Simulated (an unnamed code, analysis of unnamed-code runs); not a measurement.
## Charge state +1 of V_O (F centre) in CaO (Fm-3m)

One charge state (+1) of a vacancy in CaO (Fm-3m), run in a cell of 216 host atoms with 1 O taken out.

Program: the unnamed code. Level of theory: plane-wave PAW DFT, PBE; relaxation and single points of a defect supercell at fixed charge in a uniform background. Results are calculated unless marked as measured.

### 1. The structure

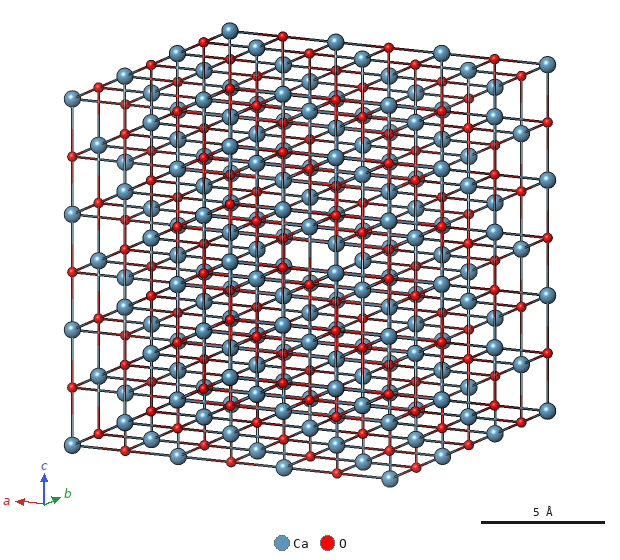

The starting structure, seen from a free direction (calcium blue, oxygen red). Some periodic images of atoms are drawn too.

The cell holds 215 atoms: 108 Ca and 107 O. Cell: a = 14.492 Å, b = 14.492 Å, c = 14.492 Å, α = 90.0°, β = 90.0°, γ = 90.0°. It derives from CaO (space group Fm-3m). Nearest the centre at fractional (0.500, 0.500, 0.500): Ca115 at 2.42 Å, Ca177 at 2.42 Å, Ca130 at 2.42 Å, Ca108 at 2.42 Å, Ca107 at 2.42 Å, Ca106 at 2.42 Å, O142 at 3.42 Å, O189 at 3.42 Å. The cell carries charge +1.

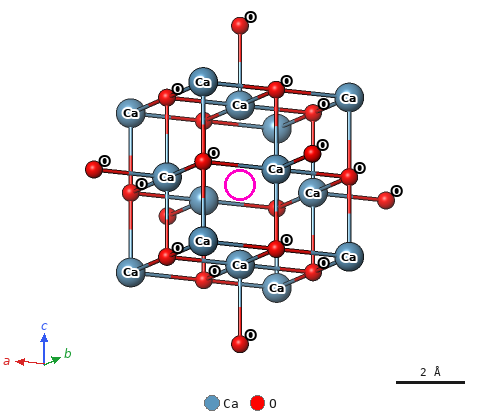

The atoms within 5 Å of the centre. A ring marks the centre wherever it is empty.

The host's dielectric constants go in as inputs: 3.79 for the electrons alone, 16.73 with the ions, computed on the host (DFPT, PBE).

The cell's shortest repeat is 14.5 Å.

The total moment is held at 1 μB.

### 2. Relaxation, PBE

Each atom starts 0.05 Å or so off its site in a random direction: a symmetric start keeps its symmetry, and would miss off-centre moves and Jahn–Teller distortions. Forces are taken at the zone centre alone. The cell holds 1 electron fewer than the neutral one, with a uniform background that keeps it neutral on the whole. The electron count is odd, so at least one spin is unpaired; this run locks the moment at 1 μB.

qp1_M1.relax_smeared/input.yaml reads:

```yaml
crystal:
  lattice:
    - [4.83069095, 0.0, 0.0]
    - [0.0, 4.83069095, 0.0]
    - [0.0, 0.0, 4.83069095]
  atoms:
    - { symbol: Ca, position: [0.0, 0.0, 0.0] }
    - { symbol: Ca, position: [0.0, 0.5, 0.5] }
    - { symbol: Ca, position: [0.5, 0.0, 0.5] }
    - { symbol: Ca, position: [0.5, 0.5, 0.0] }
    - { symbol: O, position: [0.0, 0.0, 0.5] }
    - { symbol: O, position: [0.0, 0.5, 0.0] }
    - { symbol: O, position: [0.5, 0.0, 0.0] }
    - { symbol: O, position: [0.5, 0.5, 0.5] }
  supercell: [3, 3, 3]
  defects: [{ vacancy: 111 }]
total_charge: 1
basis:
  ecutwfc: 420
  xc_grid: 2
hamiltonian:
  xc: pbe
kpoints:
  mp_grid: { grid: [1, 1, 1] }
magnetization:
  spin_polarized: true
  initial_magnetization: 1
  spin_locking: { lock_magnetization: hard }
scf:
  occupations: { method: fermi_dirac, width: 0.01 }
  max_iter: 60
output:
  forces: true
  charged_corrections: { epsilon: 3.79, static_epsilon: 16.73 }
relax:
  f_tol: 0.01
  max_steps: 80
  random_displacement: { amplitude: 0.05, seed: 7 }
checkpoint:
  write: "../qp1_M1.relax_smeared.run"
  compress: false
  write_wavefunctions: true
  write_every: 100000
```

Command:

```
$ dft run input.yaml --threads 12 --pin off --max-ram 56524MiB --backend cuda --events-out ev --progress --plain --runs-dir out --max-vram 78GiB
```

Numbers of over 12 decimals in the logs are rounded to 6 here.

Log:

```text
[... repeated set-up lines and file paths are left out, and long positions are rounded to six places ...]
Engine: dft, aarch64-unknown-linux-gnu
Pseudopotentials: kind: paw
Pseudopotential: Ca, paw, valence charge 10, recommended cutoff 420 eV (normal), Ca.paw
Pseudopotential: O, paw, valence charge 6, recommended cutoff 420 eV (normal), O.paw
Functional definition: PBE
  parameter kappa = 0.804
  parameter beta = 0.066725
  exchange = pbe_x(kappa = kappa, mu = beta*pi^2/3)
  correlation = pbe_c(beta = beta)
[...]
Crystal: 215 atoms, lattice volume = 3043.628 Å³
Basis set: ecut = 420 eV, 59589 PW (Γ), exchange–correlation on 200×200×200 points (8 copies of the dense FFT grid, shifted against one another)
Bands: 1076, of which v1, the nominal top of the filled ones, is band 861 counted from 1 (860 counted from 0)
Symmetry: 1 space group operations
k-points: 1
Non-local potential: Ca, projectors of the file, l = 0: 3, l = 1: 2, l = 2: 2
Non-local potential: O, projectors of the file, l = 0: 2, l = 1: 2, l = 2: 1
PAW form: soft (Blöchl's): semilocal exchange-correlation on the pseudo side does not see the compensation charge
PAW one-centre angular grid: Ca, 110 points (default); XC on 64 Gauss nodes
PAW one-centre angular grid: O, 110 points (default); XC on 64 Gauss nodes
Initial density: superposition of atomic densities (chi_scale 0.1, normalization cell, long waves kept (reshape's long-wave potential 0.38 eV rms))
Starting moments: Σ|m| = 1 μB on 215 of 215 sites
Initial wavefunctions: pseudopotential atomic-orbital guess
[...]
Functional: x = pbe(κ = 0.804, μ = 0.219515), c = pbe(β = 0.066725)
SCF iter   1: F=—  HF=-257379.514482 eV  |F-HF|=—  |Δ(HF+E_count)|=         —  Δρ=5.15e-2 (↑5.08e-2 ↓5.15e-2)  dr2=3.13e2  dr2_m=1.14e-2  M=1.000 μB ∫|m|=1.040 μB  β_m=0.30  ethr=3.10e-3  ⟨swp⟩=8.5  Hψ=10113  notcnv=0  defer=294
preconditioner: auto → Kerker (q_TF=auto, 2.481 Å⁻¹)  [metal: Δε(μ)=0.009 eV  Ē_g=16.606 eV  σ=0.010 eV  W_gap=0.21  n_scr=750 (ndim 8)  ℏωp=26.1 eV  f_vac=0.000  D(μ)=55.29/eV (n_scr^D=304)]
spin=Collinear: Kerker preconditioning applied to the charge; magnetization (m = ρ↑ − ρ↓) channel mixes plain (no charge-response kernel on spin).
SCF iter   2: F=—  HF=-257324.139668 eV  |F-HF|=—  |Δ(HF+E_count)|=    5.54e1  Δρ=2.23e-2 (↑2.23e-2 ↓2.23e-2)  dr2=6.88e1  dr2_m=5.48e-2  M=1.000 μB ∫|m|=1.131 μB  β_m=0.40  ethr=3.10e-3  ⟨swp⟩=2.0  Hψ=3334  notcnv=0  defer=418
SCF iter   3: F=—  HF=-257310.208553 eV  |F-HF|=—  |Δ(HF+E_count)|=    1.39e1  Δρ=1.04e-2 (↑1.04e-2 ↓1.04e-2)  dr2=1.69e1  dr2_m=1.56e-2  M=1.000 μB ∫|m|=1.088 μB  β_m=0.62  ethr=3.10e-3  ⟨swp⟩=3.5  Hψ=3260  notcnv=0  defer=418
[...]
SCF iter  11: F=-257309.752124 eV  HF=-257309.752126 eV  |F-HF|=1.67e-6  |Δ(HF+E_count)|=   2.14e-6  Δρ=4.58e-6 (↑4.58e-6 ↓4.57e-6)  dr2=2.23e-6  dr2_m=4.68e-9  M=1.000 μB ∫|m|=1.024 μB  ethr=1.45e-10  ⟨swp⟩=3.5  Hψ=5387  notcnv=0
SCF 1 converged in 11 iterations: F = -257309.752124 eV  dr2 = 2.23e-6
  greatest PAW one-centre occupation: 0.995 electrons in one spin orbital (limit 2), on the Ca atom at site 129 (counted from 0), in its partial waves of l = 0
relax step   1: F+E_penalty+E_count = -257309.75212450 eV  Δ(F+E_penalty+E_count) = +0.000e0 eV  max|allowed force component| = 1.938e0 eV/Å  Δτ_max = 0.0000 Å  (11 SCF iters, dr2 threshold 2.50e-6 eV, accepted)
[... the SCF cycles and remarks between the steps are left out from here to the last step ...]
relax step   2: F+E_penalty+E_count = -257311.88043116 eV  Δ(F+E_penalty+E_count) = -2.128e0 eV  max|allowed force component| = 5.612e-1 eV/Å  Δτ_max = 0.1932 Å  (7 SCF iters, dr2 threshold 1.00e-4 eV, accepted)
relax step   3: F+E_penalty+E_count = -257312.41333967 eV  Δ(F+E_penalty+E_count) = -5.329e-1 eV  max|allowed force component| = 5.492e-2 eV/Å  Δτ_max = 0.0535 Å  (6 SCF iters, dr2 threshold 1.97e-5 eV, accepted)
relax step   4: F+E_penalty+E_count = -257312.41627192 eV  Δ(F+E_penalty+E_count) = -2.932e-3 eV  max|allowed force component| = 2.199e-3 eV/Å  Δτ_max = 0.0055 Å  (6 SCF iters, dr2 threshold 1.88e-7 eV, accepted)
[...]
SCF 5 converged in 2 iterations: F = -257312.416272 eV  dr2 = 1.27e-8
relax step   5: F+E_penalty+E_count = -257312.41627197 eV  Δ(F+E_penalty+E_count) = -4.604e-8 eV  max|allowed force component| = 2.203e-3 eV/Å  Δτ_max = 0.0000 Å  (2 SCF iters, accepted)
[...]
SCF converged after 2 iterations
[...]
- { symbol: O, position: [0.833343, 0.166926, 0.500046] }
    - { symbol: Ca, position: [0.667113, 0.000132, 0.667016] }
    - { symbol: Ca, position: [0.667151, 0.166671, 0.833508] }
    - { symbol: Ca, position: [0.833617, 0.000138, 0.833521] }
    - { symbol: Ca, position: [0.833606, 0.166666, 0.667049] }
    - { symbol: O, position: [0.666740, 0.000138, 0.833329] }
    - { symbol: O, position: [0.666544, 0.166907, 0.666447] }
    - { symbol: O, position: [0.833426, 0.000134, 0.666653] }
    - { symbol: O, position: [0.833401, 0.166875, 0.833309] }
    - { symbol: Ca, position: [0.667112, 0.333159, 4.40291715827013e-5] }
    - { symbol: Ca, position: [0.667970, 0.500136, 0.165608] }
    - { symbol: Ca, position: [0.833606, 0.333122, 0.166586] }
    - { symbol: Ca, position: [0.833936, 0.500135, 5.131514879702718e-5] }
    - { symbol: O, position: [0.666550, 0.333722, 0.166807] }
    - { symbol: O, position: [0.666829, 0.500137, 4.439565326911322e-5] }
    - { symbol: O, position: [0.833428, 0.333532, 4.2320017586786514e-5] }
    - { symbol: O, position: [0.833336, 0.500131, 0.166846] }
    - { symbol: Ca, position: [0.666742, 0.333529, 0.333443] }
    - { symbol: Ca, position: [0.675512, 0.500128, 0.500047] }
    - { symbol: Ca, position: [0.834569, 0.332291, 0.500046] }
    - { symbol: Ca, position: [0.834568, 0.500127, 0.332218] }
    - { symbol: O, position: [0.665487, 0.334777, 0.500037] }
    - { symbol: O, position: [0.665485, 0.500127, 0.334696] }
    - { symbol: O, position: [0.833376, 0.333723, 0.333633] }
    - { symbol: O, position: [0.833809, 0.500132, 0.500042] }
    - { symbol: Ca, position: [0.666728, 0.333533, 0.666641] }
    - { symbol: Ca, position: [0.667963, 0.500134, 0.834483] }
    - { symbol: Ca, position: [0.833599, 0.333125, 0.833508] }
    - { symbol: Ca, position: [0.834562, 0.500128, 0.667880] }
    - { symbol: O, position: [0.666547, 0.333731, 0.833274] }
    - { symbol: O, position: [0.665476, 0.500139, 0.665388] }
    - { symbol: O, position: [0.833361, 0.333725, 0.666454] }
    - { symbol: O, position: [0.833329, 0.500143, 0.833246] }
    - { symbol: Ca, position: [0.667112, 0.667112, 4.4639323220890066e-5] }
    - { symbol: Ca, position: [0.667156, 0.833599, 0.166588] }
    - { symbol: Ca, position: [0.833604, 0.667143, 0.166586] }
    - { symbol: Ca, position: [0.833621, 0.833614, 5.275306215640238e-5] }
    - { symbol: O, position: [0.666551, 0.666543, 0.166813] }
    - { symbol: O, position: [0.666746, 0.833424, 4.195155543461184e-5] }
    - { symbol: O, position: [0.833427, 0.666747, 4.8019847219347875e-5] }
    - { symbol: O, position: [0.833409, 0.833399, 0.166788] }
    - { symbol: Ca, position: [0.666744, 0.666729, 0.333445] }
    - { symbol: Ca, position: [0.667965, 0.834560, 0.500049] }
    - { symbol: Ca, position: [0.834564, 0.667962, 0.500053] }
    - { symbol: Ca, position: [0.833607, 0.833589, 0.333043] }
    - { symbol: O, position: [0.665487, 0.665485, 0.500036] }
    - { symbol: O, position: [0.666551, 0.833363, 0.333636] }
    - { symbol: O, position: [0.833369, 0.666541, 0.333637] }
    - { symbol: O, position: [0.833340, 0.833330, 0.500051] }
    - { symbol: Ca, position: [0.666727, 0.666727, 0.666649] }
    - { symbol: Ca, position: [0.667144, 0.833604, 0.833509] }
    - { symbol: Ca, position: [0.833595, 0.667148, 0.833507] }
    - { symbol: Ca, position: [0.833597, 0.833598, 0.667057] }
    - { symbol: O, position: [0.666541, 0.666552, 0.833268] }
    - { symbol: O, position: [0.666542, 0.833366, 0.666454] }
    - { symbol: O, position: [0.833358, 0.666548, 0.666458] }
    - { symbol: O, position: [0.833401, 0.833407, 0.833312] }
```

It took 11 s on 1 × NVIDIA GB200 with 12 threads of Arm Neoverse V2, shared host; peak memory 4.5 GiB; 33 s of CPU time.

Relaxation path:

| step | energy less that of the first step (eV) | largest force component (eV/Å) |
| --- | --- | --- |
| 1 | 0.0000 | 1.9378 |
| 2 | -2.1283 | 0.5612 |
| 3 | -2.6612 | 0.0549 |
| 4 | -2.6641 | 0.0022 |
| 5 | -2.6641 | 0.0022 |

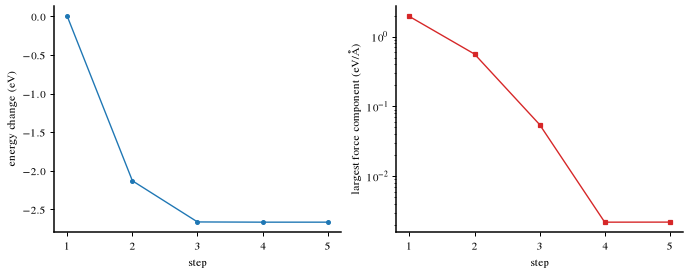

Energy and largest force along the relaxation.

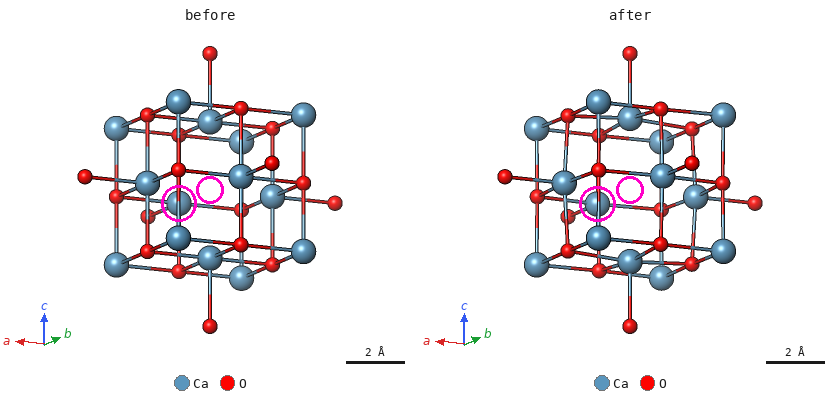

Before and after: the atoms that start within 5 Å of the centre. Ca107, which moves most, is ringed if it is among them. A ring with no atom in it marks the empty centre.

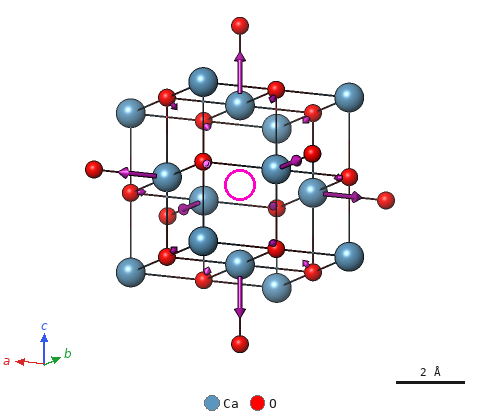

Displacements in the relaxation from the typed sites near the centre, exaggerated, the mean shift taken out; the longest in the cell stands for 0.13 Å. A ring marks the centre wherever it is empty.

The atoms that moved most (Å, from the sites as typed, ahead of the random displacement, the mean shift of all atoms taken out):

| atom | dx | dy | dz | length |
| --- | --- | --- | --- | --- |
| Ca107 | 0.000 | -0.126 | 0.000 | 0.126 |
| Ca106 | -0.126 | 0.000 | 0.000 | 0.126 |
| Ca115 | 0.000 | 0.000 | 0.126 | 0.126 |
| Ca108 | 0.000 | 0.000 | -0.126 | 0.126 |
| Ca177 | 0.126 | 0.000 | 0.000 | 0.126 |
| Ca130 | 0.000 | 0.126 | 0.000 | 0.126 |
| O110 | 0.019 | 0.000 | 0.019 | 0.027 |
| O189 | -0.019 | 0.000 | -0.019 | 0.027 |

The largest force component ends at 0.0022 eV/Å, within the tolerance of 0.01 eV/Å. The energy fell by 2.66 eV, counted from the randomly displaced start.

Neighbours of the ideal centre at the end:

| atom | distance (Å) |
| --- | --- |
| Ca106 | 2.540 |
| Ca107 | 2.540 |
| Ca108 | 2.541 |
| Ca115 | 2.542 |
| Ca130 | 2.543 |
| Ca177 | 2.544 |
| O109 | 3.386 |
| O110 | 3.387 |
| O111 | 3.387 |
| O118 | 3.388 |
| O117 | 3.388 |
| O132 | 3.389 |
| O180 | 3.389 |
| O181 | 3.390 |
| O134 | 3.390 |
| O189 | 3.391 |

### 3. Levels and charges at this geometry

This run also reports how far each state near the gap is spread, and the spin density at the nuclei.

qp1_M1.point/input.yaml reads:

```yaml
crystal:
  checkpoint: "../qp1_M1.relax_smeared.run"
  host: checkpoint
total_charge: 1
basis:
  ecutwfc: 420
  xc_grid: 2
hamiltonian:
  xc: pbe
kpoints:
  mp_grid: { grid: [1, 1, 1] }
magnetization:
  spin_polarized: true
  initial_magnetization: 1
  spin_locking: { lock_magnetization: hard }
scf:
  occupations: { method: fermi_dirac, width: 0.01 }
  max_iter: 60
output:
  forces: true
  eigenvalues: true
  charged_corrections:
    epsilon: 3.79
    static_epsilon: 16.73
    defect_position: [0.5, 0.5, 0.5]
  eigenstates: { localisation: true }
  populations: true
  efg: {}
  band_densities: [{ bands: [v1, v1] }, { bands: [c1, c1] }]
  write_density: true
  write_potential: true
  volumetric_format: npy
  elf: true
checkpoint:
  read: "../qp1_M1.relax_smeared.run"
  write: "../qp1_M1.point.run"
  compress: false
  write_wavefunctions: false
  write_every: 100000
```

Log:

```text
Warning: at least one further symmetry operation maps every atom of the structure, as the run holds it, onto an atom to within 1.87e-5 (fractional), and is not used: to satisfy it, and what else the a [...]
crystal.checkpoint: the structure is that of <dir>, a `relax` run, at its step 5: its result, under pbe at a charge of 1 e; 215 atoms read, 0 with a starting moment; crystal.structure_sha256 for this  [...]
[...]
Crystal: 215 atoms, lattice volume = 3043.628 Å³
Basis set: ecut = 420 eV, 59589 PW (Γ), exchange–correlation on 200×200×200 points (8 copies of the dense FFT grid, shifted against one another)
[...]
SCF iter   1: F=—  HF=-257312.416272 eV  |F-HF|=—  |Δ(HF+E_count)|=         —  Δρ=3.54e-7 (↑3.54e-7 ↓3.52e-7)  dr2=1.26e-8  dr2_m=2.76e-11  M=1.000 μB ∫|m|=1.022 μB  β_m=0.30  ethr=2.33e-12  ⟨swp⟩=4.0 [...]
[...]
spin=Collinear: Resta preconditioning applied to the charge; magnetization (m = ρ↑ − ρ↓) channel mixes plain (no charge-response kernel on spin).
SCF iter   2: F=-257312.416272 eV  HF=-257312.416272 eV  |F-HF|=4.77e-9  |Δ(HF+E_count)|=   2.97e-9  Δρ=2.47e-7 (↑2.47e-7 ↓2.47e-7)  dr2=6.41e-9  dr2_m=1.52e-11  M=1.000 μB ∫|m|=1.022 μB  ethr=1.00e-1 [...]
SCF 1 converged in 2 iterations: F = -257312.416272 eV  dr2 = 6.41e-9
[...]
SCF converged after 2 iterations
[...]
spilling = 0.019790 (of n_electrons = 1721.000000)
--- Band densities, each state counted as filled ---
[...]
```

Wall time 17 s (1 × NVIDIA GB200 with 12 threads); peak memory 3.8 GiB.

From eigenstates.tsv, first k-point; energies on the run's zero. The participation number counts the atoms that a state is spread over, of 215; bands count from 0.

| spin | band | energy (eV) | occupation | participation | largest share on | share |
| --- | --- | --- | --- | --- | --- | --- |
| down | 854 | 7.341 | 1.00 | 82.9 | O56 | 0.02 |
| down | 855 | 7.341 | 1.00 | 83.3 | O24 | 0.02 |
| down | 856 | 7.341 | 1.00 | 84.1 | O72 | 0.02 |
| down | 857 | 7.509 | 1.00 | 103.6 | O21 | 0.01 |
| down | 858 | 7.509 | 1.00 | 103.4 | O6 | 0.01 |
| down | 859 | 7.509 | 1.00 | 103.5 | O7 | 0.01 |
| down | 860 | 10.553 | 0.00 | 10.0 | Ca106 | 0.13 |
| down | 861 | 11.175 | 0.00 | 183.1 | Ca10 | 0.01 |
| down | 862 | 11.175 | 0.00 | 183.3 | Ca99 | 0.01 |
| down | 863 | 11.175 | 0.00 | 183.3 | Ca98 | 0.01 |
| down | 864 | 11.650 | 0.00 | 147.6 | Ca112 | 0.01 |
| up | 855 | 7.340 | 1.00 | 83.2 | O24 | 0.02 |
| up | 856 | 7.340 | 1.00 | 84.1 | O72 | 0.02 |
| up | 857 | 7.508 | 1.00 | 103.0 | O21 | 0.02 |
| up | 858 | 7.508 | 1.00 | 102.8 | O6 | 0.02 |
| up | 859 | 7.508 | 1.00 | 102.9 | O7 | 0.02 |
| up | 860 | 9.175 | 1.00 | 9.5 | Ca106 | 0.13 |
| up | 861 | 11.171 | 0.00 | 182.7 | Ca35 | 0.01 |
| up | 862 | 11.171 | 0.00 | 182.9 | Ca99 | 0.01 |
| up | 863 | 11.171 | 0.00 | 182.9 | Ca98 | 0.01 |
| up | 864 | 11.650 | 0.00 | 147.6 | Ca112 | 0.01 |
| up | 865 | 11.650 | 0.00 | 147.6 | Ca112 | 0.01 |

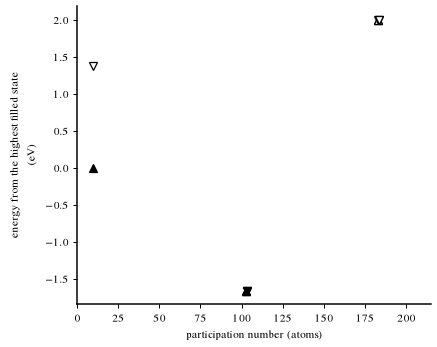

States next to the filling edge at the first k-point: energy against spread. Filled marks are occupied, open marks empty; triangles up and down are the spins.

Under PBE at the zone centre alone, the highest filled state is spin up, spread over 9 of 215 atoms, and the lowest empty one, 1.38 eV above it, is spin down, spread over 10 of 215 atoms.

The atoms' spheres hold 0.19 of the 1 μB, none over 0.02 μB.

Contact couplings A = (2/3) μ0 ge μB gN μN ρs / (2S h), for each element's most abundant magnetic isotope:

| atom | isotope | distance from the centre (Å) | contact spin density (e/Å³) | A (MHz) |
| --- | --- | --- | --- | --- |
| Ca130 | 43Ca | 2.54 | 0.551 | -24.6 |
| Ca177 | 43Ca | 2.54 | 0.551 | -24.6 |
| Ca108 | 43Ca | 2.54 | 0.551 | -24.6 |
| Ca106 | 43Ca | 2.54 | 0.551 | -24.6 |
| Ca115 | 43Ca | 2.54 | 0.551 | -24.6 |
| Ca107 | 43Ca | 2.54 | 0.551 | -24.6 |
| O110 | 17O | 3.39 | 0.0406 | -3.6 |
| O189 | 17O | 3.39 | 0.0406 | -3.6 |
| O109 | 17O | 3.39 | 0.0406 | -3.6 |
| O118 | 17O | 3.39 | 0.0406 | -3.6 |

From the caveats of place-levels on the PBE run of this state at the zone centre alone, each cut to its opening words:

- charge +1 (1 μB): its only k-point is the zone centre, where a defect's energies can be off by tenths of an eV or more
- charge +1 (1 μB): flagged: stability check not made

### 4. Results

| Quantity | Value |
| --- | --- |
| charge | +1 |
| total moment | 1.00 μB, locked in the input |
| energy gained in the first finished relaxation of this state as set up | 2.66 eV, from the randomly displaced start |
| largest displacement from the ideal sites | 0.13 Å |
| atoms nearest to the centre | Ca 2.54, Ca 2.54, Ca 2.54, Ca 2.54, Ca 2.54, Ca 2.54 Å |
| highest filled state at the first k-point | spin up, spread over 9 of 215 atoms |
| lowest empty state at the first k-point | 1.38 eV above it, spin down, spread over 10 of 215 atoms |
| largest contact hyperfine coupling | -25 MHz (43Ca, Ca130) |

What this shows: At charge +1 the cell relaxes by 2.66 eV from its start (a figure that depends in part on that start) in its first finished relaxation; after the last one (PBE) atoms stand up to 0.13 Å from the ideal sites; at the first k-point the highest filled state is spread over 9 of 215 atoms and the lowest empty one lies 1.38 eV above it. place-levels (PBE) holds charge +1 at 1 μB. The energy fell by 2.664 eV from the randomly displaced start; against the sites as typed, Ca107 ends farthest off, by 0.13 Å, once the mean shift is taken out. Against a neutral run at the same places, place-levels reads the difference in charge as narrow (1.31 Å where it is widest against the cell, wide from 2.51 Å); the carrier so read can be that of either run. What this leaves open: PBE makes the gap too small and tends to spread out bound carriers.

[Logs are printed without paths, hosts, clocks, repeated set-up lines and the standing remarks that a program may print on its own settings, such as how far it seeks lower states.]

[Hosts, paths, dates, database ids (printed as entryN), source tags and the programs' standing remarks are cut or masked in the printed files.]

[A defect's name tells the site on which it was built; relaxed atoms can leave that site.]

[For some hosts the program warned that the k-mesh of the response run may be too coarse for force constants and the static dielectric constant; such warnings are not shown here.]
